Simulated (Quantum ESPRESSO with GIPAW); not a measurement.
# Calculated ¹H NMR of NaOH

NaOH in the monoclinic space group Cm. The magnetic shielding tensors come from a GIPAW calculation (PBEsol, Quantum ESPRESSO), after the atoms had been relaxed in the given cell. Shifts (zero: tetramethylsilane) follow from the shieldings by a line fitted to 10 measured values of other solids, which scatter about it by 0.6 ppm. The spectrum is drawn from the tensors for spinning at 30 kHz in 14.1 T, with lines 0.50 ppm wide; couplings between nuclei are left out.

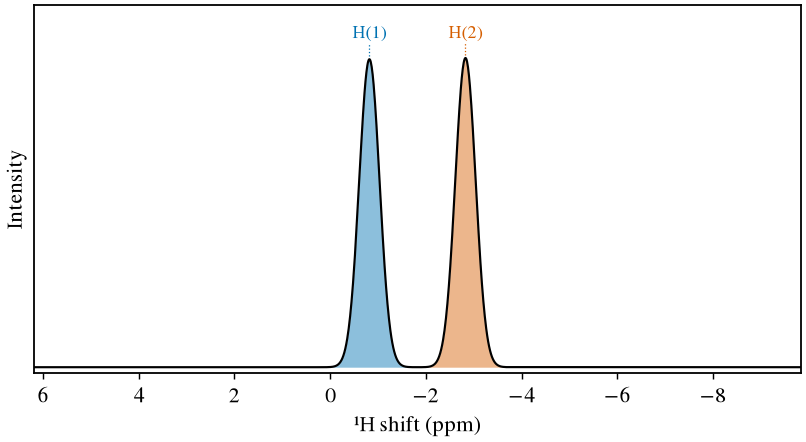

| site | neighbours | atoms in the computed cell | shift (ppm) |
| --- | --- | --- | --- |
| H(1) | one O at 0.98 Å, with a hydrogen bond to O at 2.23 Å | 1 | −0.82 |
| H(2) | one O at 0.97 Å | 1 | −2.83 |

Each line's area counts the atoms of its site, here 1 : 1 from left to right. H(2) is the most shielded site and therefore stands farthest to the right. NMR of NaOH has been measured on another structure (Cmcm).

Measured cost of this study's runs, whether or not they are used above (PBEsol, NaHO, 6 atoms, k-mesh 5×5×5, cutoff 75 Ry), all on 4 MPI ranks of Arm Neoverse V2, shared host:

| program | run | wall time |
| --- | --- | --- |
| Quantum ESPRESSO's pw.x | SCF | 48 s |
| Quantum ESPRESSO's gipaw.x | NMR shieldings | 9.1 min |

Each time is that of one step. Some steps read the files of earlier runs, which need not all be listed here.

[This study's Quantum ESPRESSO runs used a patched development version (8.0dev).]
